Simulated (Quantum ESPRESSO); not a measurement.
# VS₂: crystal structure

VS₂, trigonal, space group P3̄m1 (No. 164), a = 3.249 Å and c = 5.673 Å. Cell and atoms were relaxed with PBEsol+U in Quantum ESPRESSO.

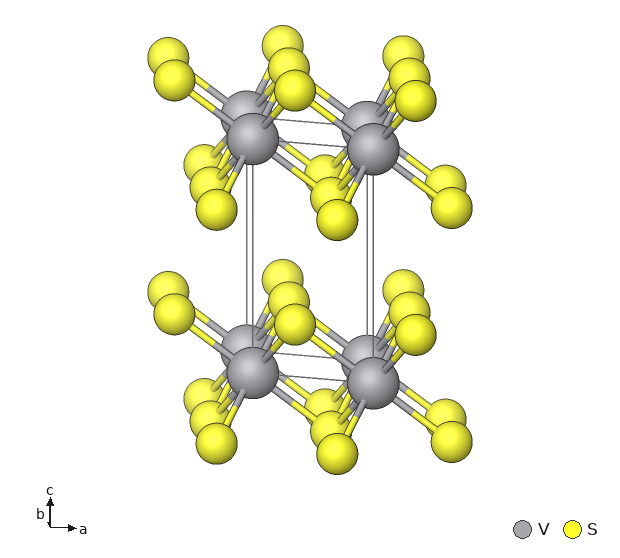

Thin lines mark the conventional cell. Atoms beyond the cell are drawn where they complete the neighbours of those inside.

Each V has six S neighbours, 2.36 Å away, at the corners of an octahedron. The VS₆ octahedra share edges with one another. Each S is bound to three V. The bonds drawn link the atoms into layers; none run from one layer to the next.

With 1 formula unit in a cell of 51.9 Å³ the density is 3.68 g/cm³.

Cost of the run (Quantum ESPRESSO's pw.x, cell relaxation, PBEsol+U, spin-polarised, VS2, 3 atoms, k-mesh 12×12×6, cutoff 612.3 eV): 7 min of wall time on 8 MPI ranks of Arm Neoverse V1, shared host.

[This study's Quantum ESPRESSO runs used version 7.5.]
